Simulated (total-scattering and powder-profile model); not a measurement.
# Pb₇Bi₄Se₁₃ on a powder diffractometer, simulated

Pb₇Bi₄Se₁₃, monoclinic, space group C2/m (No. 12); a = 13.991 Å, b = 4.262 Å, c = 23.432 Å and β = 98.3°. The scan is simulated, not measured: kinematic lines for X-rays of 0.3542 Å, an instrument's peak width, crystallites of 25 nm and a microstrain of 0.1 %, a background and counting noise; each point is the mean of three steps.

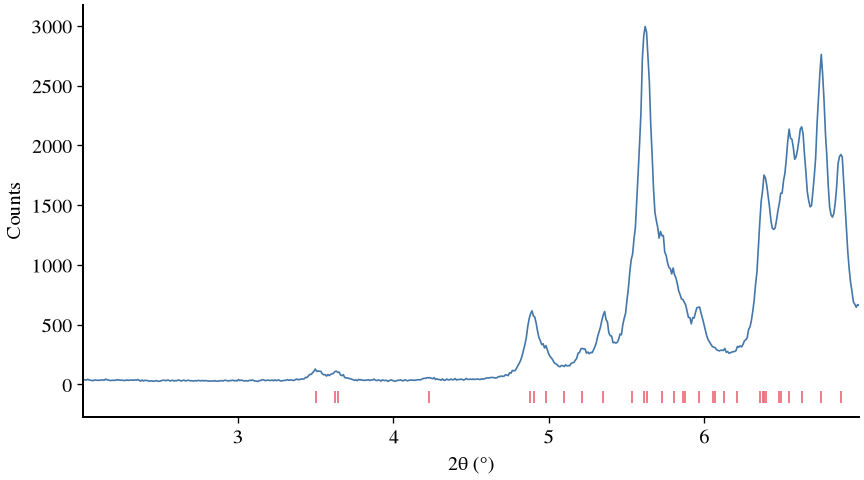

The ticks mark the lines that reach 0.4 % of the strongest. Of the 21 that reach 3 % of the strongest, 11 form maxima of their own and ten merge with neighbours. The highest peak, at 5.62°, is made mainly by two lines that merge: (206̄) and (205). Between the peaks the scan holds about 30 counts, which scatter by about 3 by chance, so lines under some 0.3 % of the highest peak are lost in noise.
